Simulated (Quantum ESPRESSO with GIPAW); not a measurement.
# YOF: ⁸⁹Y shift tensor and powder pattern

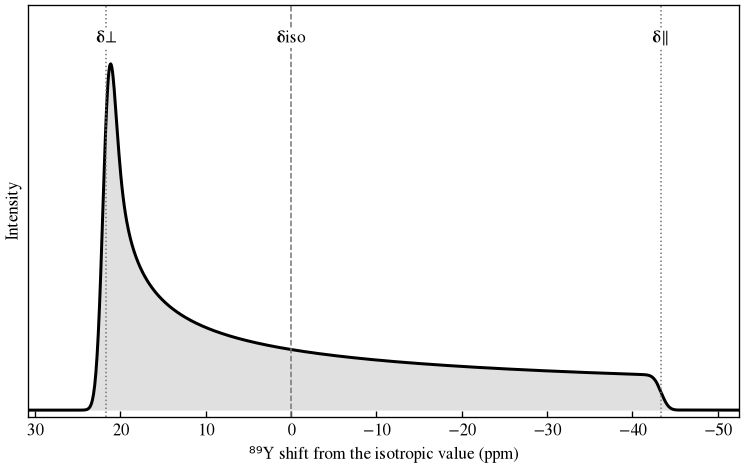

YOF (space group P4/nmm, No. 129). The magnetic shielding tensors come from a GIPAW calculation (PBEsol, Quantum ESPRESSO), after the atoms had been relaxed in the given cell. The plot shows what the Y site would give in a powder that doesn't spin, from the shielding tensor alone; couplings to other nuclei are left out, and 1.6 ppm of broadening is added. No reference line is used, so all values count from the isotropic shift.

Each Y atom has four F and four O at 2.23 to 2.48 Å. Two of the three principal shifts coincide, so the pattern has one high edge at δ⊥ = 21.7 ppm, where the field lies across the unique axis, and runs out at δ∥ = −43.4 ppm, where it lies along it. Far more crystallites have the axis across the field than along it, which is why the edge at δ⊥ is the high one. The span is 65.1 ppm. Fast spinning at the magic angle would gather all this into one line at zero, the mean of the three. NMR of YOF has been measured on another structure (R3̄m).

Wall times in the study that this comes from, which may hold more runs than are used here (PBEsol, YOF, 6 atoms, k-mesh 4×4×3, cutoff 55 Ry), all on 2 MPI ranks of Arm Neoverse V2, shared host:

| program | run | wall time |
| --- | --- | --- |
| Quantum ESPRESSO's pw.x | SCF | 22 s |
| Quantum ESPRESSO's gipaw.x | NMR shieldings | 2.5 min |

Each time is that of one step. Some steps read the files of earlier runs, which need not all be listed here.

[This study's Quantum ESPRESSO runs used a patched development version (8.0dev).]
